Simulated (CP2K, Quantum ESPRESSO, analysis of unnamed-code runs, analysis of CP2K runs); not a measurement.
# Levels of Ge_Si in SiO2 (P3_121), rung by rung (CP2K), part 2 of 2

Question: at which Fermi levels does Ge_Si in SiO2 (P3_121) change its charge, and how much of the answer depends on the basis and the functional? The model is a cell of 72 host atoms with 1 Si taken out and 1 Ge put in.

CP2K 2026.2; CP2K Gaussian and plane waves DFT, PBEsol, SR-DZVP basis, GTH potentials; charged supercells in a uniform background, point-charge correction with alignment at far sites; energies and band edges count from a defect-free reference that was run again at each level.

So far. Step 2 (Band edges): The gap at this level is 6.62 eV. The plane-wave run of the sampling test gives 5.89 eV with the same functional, on its own k-points and positions; whether basis, potentials, k-points or positions make the difference was not traced. Step 3 (Relaxing each charge state): Against the host's sites the lattice moves most at charge −1 (0.34 Å); the smallest move among the states is 0.14 Å.

## 4. Corrections and levels

A charged cell interacts with its images and the background. The point-charge term, screened by the static dielectric constant, takes that out, and the potential far from the defect is aligned with the host's. Chemical potentials: Ge (diamond), O (O2 molecule) and Si (diamond), run alike.

By state, in eV; the first energy still holds the atoms taken out or put in:

| charge | moment (μB) | energy over the host, electrons at the valence top | point-charge term | potential shift at far sites | its spread | correction |
| --- | --- | --- | --- | --- | --- | --- |
| −1 | 1 | 8.982 | 0.449 | 0.055 | 0.057 | 0.393 |
| 0 | 0 | 3.792 | 0.000 | - | - | 0.000 |

Potentials at atomic sites for charge −1, some of the atoms; distances and the model charge refer to the site on which the defect was built:

| atom | distance from that site (Å) | potential less the host's (eV) | point-charge model (eV) |
| --- | --- | --- | --- |
| O30 | 1.872 | 1.755 | 0.781 |
| Si57 | 3.152 | 0.381 | 0.154 |
| O43 | 4.075 | 0.225 | -0.027 |
| O66 | 4.220 | -0.098 | -0.030 |
| O54 | 4.350 | -0.019 | -0.080 |
| O72 | 4.622 | -0.107 | -0.118 |
| Si58 | 4.915 | -0.131 | -0.119 |
| Si6 | 5.402 | -0.082 | -0.118 |
| O7 | 5.837 | -0.043 | -0.194 |
| O50 | 6.415 | -0.162 | -0.230 |
| Si5 | 7.325 | -0.156 | -0.230 |

Over the charge states the far sites scatter by a standard deviation of up to 0.06 eV about the model once its mean shift is taken off, which is the uncertainty of the alignment.

Limit set by the element alone; other compounds of these elements are not counted. Chemical potentials from the elements' reference states: O 0.00 eV, Si -8.13 eV, Ge 0.00 eV. Formation energies (O-rich), with the Fermi level at the valence top and at the conduction bottom (gap 6.62 eV):

| charge | at valence top (eV) | at conduction bottom (eV) | correction included (eV) |
| --- | --- | --- | --- |
| 0 | -4.59 | -4.59 | 0.00 |
| −1 | 1.00 | -5.63 | 0.39 |

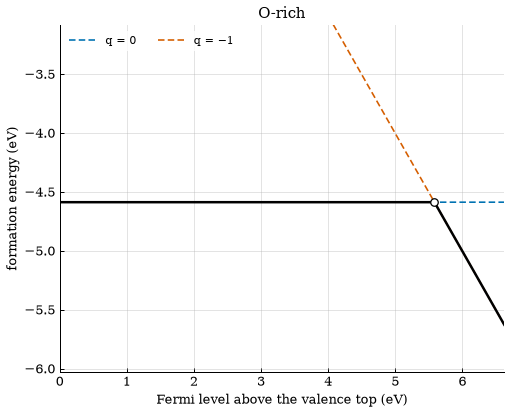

Formation energy against Fermi level; the thick line follows the lowest charge state and circles mark the transition levels.

Limit set by the element alone; other compounds of these elements are not counted. Chemical potentials from the elements' reference states: Si 0.00 eV, O -4.07 eV, Ge 0.00 eV. Formation energy by charge state (Si-rich; gap 6.62 eV):

| charge | at valence top (eV) | at conduction bottom (eV) | correction included (eV) |
| --- | --- | --- | --- |
| 0 | 3.54 | 3.54 | 0.00 |
| −1 | 9.13 | 2.50 | 0.39 |

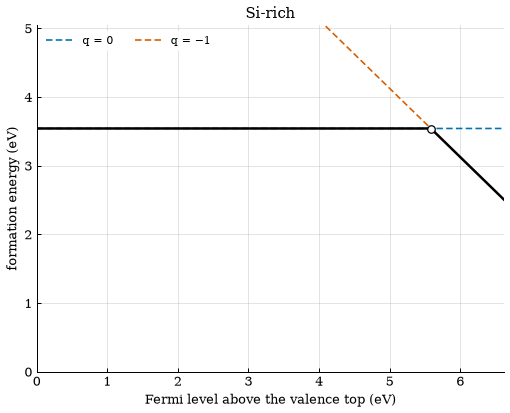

Formation energy against Fermi level; the thick line follows the lowest charge state and circles mark the transition levels.

So at this level: (0/−1) at 5.58 eV (5.19 without the correction), in a gap of 6.62 eV. At the zone centre alone a defect band is sampled at one point, which in cells of this size can move these levels by tenths of an eV or more.

## 5. CP2K, HSE06, UZH-DZVP, ADMM, Γ

PBEsol makes the gap too small and spreads bound carriers. HSE06 mixes in exact exchange, which the auxiliary density matrix method (ADMM) makes affordable here, with the basis and potentials made for hybrids (UZH-DZVP); a short PBE run supplies the starting orbitals and screens the integrals. The structures are kept, so only the electrons respond.

Input file defect.inp:

```
&GLOBAL
  PROJECT defect
  RUN_TYPE ENERGY
  PRINT_LEVEL LOW
&END GLOBAL
&FORCE_EVAL
  METHOD QS
  &DFT
    BASIS_SET_FILE_NAME BASIS_MOLOPT_UZH
    BASIS_SET_FILE_NAME BASIS_ADMM_UZH
    POTENTIAL_FILE_NAME POTENTIAL_UZH
    UKS T
    MULTIPLICITY 2
    CHARGE -1
    &AUXILIARY_DENSITY_MATRIX_METHOD
      ADMM_TYPE ADMM2
      EXCH_CORRECTION_FUNC PBEX
    &END AUXILIARY_DENSITY_MATRIX_METHOD
    WFN_RESTART_FILE_NAME start-RESTART.wfn
    &MGRID
      CUTOFF 500
      REL_CUTOFF 45
      NGRIDS 5
    &END MGRID
    &QS
      METHOD GPW
      MIN_PAIR_LIST_RADIUS -1
      EPS_DEFAULT 1.0E-10
    &END QS
    &SCF
      SCF_GUESS RESTART
      EPS_SCF 1.0E-6
      MAX_SCF 16
      &OT ON
        MINIMIZER DIIS
        PRECONDITIONER FULL_SINGLE_INVERSE
        ENERGY_GAP 0.001
      &END OT
      &OUTER_SCF ON
        EPS_SCF 1.0E-6
        MAX_SCF 12
      &END OUTER_SCF
    &END SCF
    &XC
      &XC_FUNCTIONAL
        &HYB_GGA_XC_HSE06
        &END HYB_GGA_XC_HSE06
      &END XC_FUNCTIONAL
      &HF
        FRACTION 0.25
        &SCREENING
          EPS_SCHWARZ 1.0E-6
          SCREEN_ON_INITIAL_P T
        &END SCREENING
        &MEMORY
          MAX_MEMORY 1265
        &END MEMORY
        &INTERACTION_POTENTIAL
          POTENTIAL_TYPE SHORTRANGE
          OMEGA 0.11
        &END INTERACTION_POTENTIAL
      &END HF
    &END XC
    &PRINT
      &MULLIKEN ON
        &EACH
          QS_SCF 0
          GEO_OPT 0
          CELL_OPT 0
          MD 0
        &END EACH
        ADD_LAST NUMERIC
      &END MULLIKEN
      &MO_CUBES ON
        NHOMO 8
        NLUMO 5
        WRITE_CUBE F
        &EACH
          QS_SCF 0
          GEO_OPT 0
          CELL_OPT 0
          MD 0
        &END EACH
        ADD_LAST NUMERIC
      &END MO_CUBES
      &E_DENSITY_CUBE ON
        STRIDE 2 2 2
        &EACH
          QS_SCF 0
          GEO_OPT 0
          CELL_OPT 0
          MD 0
        &END EACH
        ADD_LAST NUMERIC
      &END E_DENSITY_CUBE
      &V_HARTREE_CUBE ON
        STRIDE 2 2 2
        &EACH
          QS_SCF 0
          GEO_OPT 0
          CELL_OPT 0
          MD 0
        &END EACH
        ADD_LAST NUMERIC
      &END V_HARTREE_CUBE
    &END PRINT
  &END DFT
  &SUBSYS
    &CELL
      A 9.8299324000 0.0000000000 0.0000000000
      B 0.0000000000 8.5129712000 0.0000000000
      C 0.0000000000 0.0000000000 10.8626022000
      PERIODIC XYZ
    &END CELL
    &COORD
      Si  1.3120480000 2.2576580000 0.0120280000
      Si  3.8066920000 6.5520400000 0.0018830000
[... 17 atom lines left out ...]
      Si  3.7065950000 6.6163690000 5.4263770000
[... 3 atom lines left out ...]
      Ge  4.7300010000 4.2777820000 7.2311670000
[... 5 atom lines left out ...]
      O   3.5720280000 2.9134680000 7.8217020000
[... 1 atom line left out ...]
      O   3.4975700000 5.6036130000 6.6573290000
[... 30 atom lines left out ...]
      O   5.8019290000 3.7333810000 5.7268530000
[... 5 atom lines left out ...]
      O   5.7461950000 4.7618150000 8.7837610000
[... 2 atom lines left out ...]
      O   7.7208680000 2.4885590000 10.2729820000
    &END COORD
    &KIND Si
      BASIS_SET DZVP-MOLOPT-PBE0-GTH-q4
      POTENTIAL GTH-PBE0-q4
      BASIS_SET AUX_FIT admm-dz-q4
    &END KIND
    &KIND O
      BASIS_SET DZVP-MOLOPT-PBE0-GTH-q6
      POTENTIAL GTH-PBE0-q6
      BASIS_SET AUX_FIT admm-dz-q6
    &END KIND
    &KIND Ge
      BASIS_SET DZVP-MOLOPT-PBE0-GTH-q4
      POTENTIAL GTH-PBE0-q4
      BASIS_SET AUX_FIT admm-dz-q4
    &END KIND
    &PRINT
      &ATOMIC_COORDINATES ON
      &END ATOMIC_COORDINATES
      &CELL ON
      &END CELL
    &END PRINT
  &END SUBSYS
  &PRINT
    &FORCES ON
    &END FORCES
  &END PRINT
&END FORCE_EVAL
```

Input file start.inp:

```
&GLOBAL
  PROJECT start
  RUN_TYPE ENERGY
  PRINT_LEVEL LOW
&END GLOBAL
&FORCE_EVAL
  METHOD QS
  &DFT
    BASIS_SET_FILE_NAME BASIS_MOLOPT_UZH
    BASIS_SET_FILE_NAME BASIS_ADMM_UZH
    POTENTIAL_FILE_NAME POTENTIAL_UZH
    UKS T
    MULTIPLICITY 2
    CHARGE -1
    &MGRID
      CUTOFF 500
      REL_CUTOFF 45
      NGRIDS 5
    &END MGRID
    &QS
      METHOD GPW
      EPS_DEFAULT 1.0E-10
    &END QS
    &SCF
      SCF_GUESS ATOMIC
      EPS_SCF 1.0E-4
      MAX_SCF 16
      &OT ON
        MINIMIZER DIIS
        PRECONDITIONER FULL_ALL
        ENERGY_GAP 0.001
      &END OT
      &OUTER_SCF ON
        EPS_SCF 1.0E-4
        MAX_SCF 12
      &END OUTER_SCF
    &END SCF
    &XC
      &XC_FUNCTIONAL PBE
      &END XC_FUNCTIONAL
    &END XC
    &PRINT
      &MULLIKEN ON
        &EACH
          QS_SCF 0
          GEO_OPT 0
          CELL_OPT 0
          MD 0
        &END EACH
        ADD_LAST NUMERIC
      &END MULLIKEN
      &MO_CUBES ON
        NHOMO 8
        NLUMO 5
        WRITE_CUBE F
        &EACH
          QS_SCF 0
          GEO_OPT 0
          CELL_OPT 0
          MD 0
        &END EACH
        ADD_LAST NUMERIC
      &END MO_CUBES
    &END PRINT
  &END DFT
  &SUBSYS
    &CELL
      A 9.8299324000 0.0000000000 0.0000000000
      B 0.0000000000 8.5129712000 0.0000000000
      C 0.0000000000 0.0000000000 10.8626022000
      PERIODIC XYZ
    &END CELL
    &COORD
      Si  1.3120480000 2.2576580000 0.0120280000
      Si  3.8066920000 6.5520400000 0.0018830000
[... 17 atom lines left out ...]
      Si  3.7065950000 6.6163690000 5.4263770000
[... 3 atom lines left out ...]
      Ge  4.7300010000 4.2777820000 7.2311670000
[... 5 atom lines left out ...]
      O   3.5720280000 2.9134680000 7.8217020000
[... 1 atom line left out ...]
      O   3.4975700000 5.6036130000 6.6573290000
[... 30 atom lines left out ...]
      O   5.8019290000 3.7333810000 5.7268530000
[... 5 atom lines left out ...]
      O   5.7461950000 4.7618150000 8.7837610000
[... 2 atom lines left out ...]
      O   7.7208680000 2.4885590000 10.2729820000
    &END COORD
    &KIND Si
      BASIS_SET DZVP-MOLOPT-PBE0-GTH-q4
      POTENTIAL GTH-PBE0-q4
    &END KIND
    &KIND O
      BASIS_SET DZVP-MOLOPT-PBE0-GTH-q6
      POTENTIAL GTH-PBE0-q6
    &END KIND
    &KIND Ge
      BASIS_SET DZVP-MOLOPT-PBE0-GTH-q4
      POTENTIAL GTH-PBE0-q4
    &END KIND
    &PRINT
      &ATOMIC_COORDINATES ON
      &END ATOMIC_COORDINATES
      &CELL ON
      &END CELL
    &END PRINT
  &END SUBSYS
  &PRINT
    &FORCES ON
    &END FORCES
  &END PRINT
&END FORCE_EVAL
```

Launch:

```sh
$ OMP_NUM_THREADS=1 cp2k.psmp -i start.inp -o start.out
$ OMP_NUM_THREADS=1 cp2k.psmp -i defect.inp -o defect.out
```

Numbers of over 12 decimals in the logs are rounded to 6 here.

The log of the run:

```text
CP2K| version string:                                       CP2K version 2026.2
 CP2K| Input file name                                                defect.inp

[...]
GLOBAL| Basis set file name                                    BASIS_MOLOPT_UZH
 GLOBAL| Potential file name                                       POTENTIAL_UZH
[...]
GLOBAL| Project name                                                     defect
 GLOBAL| Run type                                                         ENERGY
[...]
GLOBAL| Total number of message passing processes                             1
 GLOBAL| Number of threads for this process                                    1
[...]
CELL| Volume [angstrom^3]:                                           909.003532
 CELL| Vector a [angstrom]:       9.830     0.000     0.000   |a| =     9.829932
 CELL| Vector b [angstrom]:       0.000     8.513     0.000   |b| =     8.512971
 CELL| Vector c [angstrom]:       0.000     0.000    10.863   |c| =    10.862602
 CELL| Angle (b,c), alpha [degree]:                                    90.000000
 CELL| Angle (a,c), beta  [degree]:                                    90.000000
 CELL| Angle (a,b), gamma [degree]:                                    90.000000
 CELL| Numerically orthorhombic:                                             YES
 CELL| Periodicity                                                           XYZ

[...]
TOTAL NUMBERS AND MAXIMUM NUMBERS

  Total number of            - Atomic kinds:                                   3
                             - Atoms:                                         72
                             - Shell sets:                                    72
[...]
Mulliken Population Analysis

 #  Atom  Element  Kind  Atomic population (alpha,beta) Net charge  Spin moment
       1     Si       1         1.345238     1.343897     1.310865     0.001341
       2     Si       1         1.337879     1.336267     1.325854     0.001612
       3     Si       1         1.345034     1.343688     1.311278     0.001346
[...]
71     O        2         3.342330     3.341930    -0.684260     0.000400
      72     O        2         3.336155     3.336098    -0.672253     0.000057
 # Total charge and spin      193.000000   192.000000    -1.000000     1.000000

 !-----------------------------------------------------------------------------!

  Eigenvalues of the occupied subspace spin            1
 ---------------------------------------------
      -0.76762164     -0.75101485     -0.75001077     -0.74969806
      -0.74952273     -0.74756913     -0.74698459     -0.74047112
      -0.73519982     -0.73282391     -0.73192488     -0.73067397
[...]
0.20050826
 Fermi Energy [eV] :    5.456107

  Eigenvalues of the occupied subspace spin            2
 ---------------------------------------------
[...]
Fermi Energy [eV] :    0.933095

  Using OT eigensolver for additional unoccupied orbitals spin            1
  Lowest Eigenvalues of the unoccupied subspace spin            1
 -----------------------------------------------------
 OT| Eigensolver reached convergence in 109 iterations
       0.31145505      0.35782223      0.36338040      0.36718489
       0.37057828

  Using OT eigensolver for additional unoccupied orbitals spin            2
  Lowest Eigenvalues of the unoccupied subspace spin            2
 -----------------------------------------------------
 OT| Eigensolver reached convergence in 123 iterations
       0.26365515      0.31595697      0.36528163      0.37076531
       0.37098281

 HOMO - LUMO gap [eV] :    3.019016
 HOMO - LUMO gap [eV] :    6.241326

 ENERGY| Total FORCE_EVAL ( QS ) energy [hartree]           -867.071413
[key lines of the parts left out:]
Total energy:                                              -867.071413
```

By state, in eV; the first energy still holds the atoms taken out or put in:

| charge | moment (μB) | energy over the host, electrons at the valence top | point-charge term | potential shift at far sites | its spread | correction |
| --- | --- | --- | --- | --- | --- | --- |
| −1 | 1 | 10.687 | 0.449 | 0.051 | 0.053 | 0.397 |
| 0 | 0 | 4.075 | 0.000 | - | - | 0.000 |

Against the first level the gap goes from 6.62 to 7.93 eV, and the level that moves most, (0/−1), from 5.58 to 7.01 eV; counted from the conduction bottom it moves by 0.12 eV, so it follows the conduction band more closely, by this count alone (no common zero is set between the two levels of method).

## 6. Side by side

Gap and levels in eV, each above its own valence top:

| level of method | gap | (0/−1) | runs |
| --- | --- | --- | --- |
| CP2K, PBEsol, SR-DZVP, Γ | 6.62 | 5.58 | relaxations |
| CP2K, HSE06, UZH-DZVP, ADMM, Γ | 7.93 | 7.01 | single points |

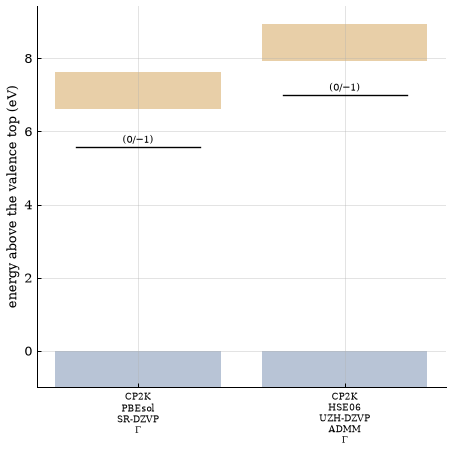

Transition levels between the valence band (below) and the conduction band (above), by level of method.

## 7. Results

| Item | Value |
| --- | --- |
| gap of the host (CP2K, PBEsol) | 6.62 eV |
| gap with HSE06 | 7.93 eV |
| level (0/minus 1), CP2K, PBEsol, SR-DZVP, Γ | 5.58 eV above the valence top |
| level (0/minus 1), CP2K, HSE06, UZH-DZVP, ADMM, Γ | 7.01 eV above the valence top |

What this shows: At the level trusted most (CP2K, HSE06, UZH-DZVP, ADMM, Γ) the charge changes at 7.01 eV (0/−1) above the valence top, in a gap of 7.93 eV. Charge +1 was not obtained at that level, so the range of the outermost state is not bounded on that side. HSE06, with its own basis and potentials, opens the gap by 1.31 eV, and the levels move by 1.43 eV against the valence top; a relaxation under the hybrid, not done here, would move them further. CP2K warns that the screened exchange reaches further than half the cell and that total energies may suffer; neither this nor the small auxiliary basis was tested against a larger cell or plane waves, so the hybrid's gap and levels are rough. Not obtained: charge +1 with moment 1 μB (not converged). Only the charges −1 and 0 were placed; others may be stable too. Compounds of Ge with the host's elements are not counted; they lower the chemical potential of the dopant and raise these formation energies. With its standard share of exact exchange, a screened hybrid still makes the gap of so wide-gap an insulator too small, which bears on the distance of the levels from both edges. Keep in mind: sampling at the zone centre alone can move energies of charged and open-shell states by tenths of an eV or more in cells of this size; the images are only 8.5 Å apart; where a gas molecule sets a chemical potential or the host's formation energy, its binding is uncorrected.

[Logs are printed without paths, hosts, clocks, repeated set-up lines and the standing remarks that a program may print on its own settings, such as how far it seeks lower states.]

[Hosts, paths, dates, database ids (printed as entryN), source tags and the programs' standing remarks are cut or masked in the printed files.]

[For some hosts the program warned that the k-mesh of the response run may be too coarse for force constants and the static dielectric constant; such warnings are not shown here.]

[Charge tables in the logs are Mulliken or Hirshfeld populations, whose sizes and signs can differ; where basis functions stand at a vacancy, SIESTA counts their charge against the missing atom's valence.]

[In relaxation paths of CP2K, step 0 can be the structure after the first move, since the trajectory file begins there, and the last row can be the final structure solved once more.]

[This study's Quantum ESPRESSO runs used version 7.5.]
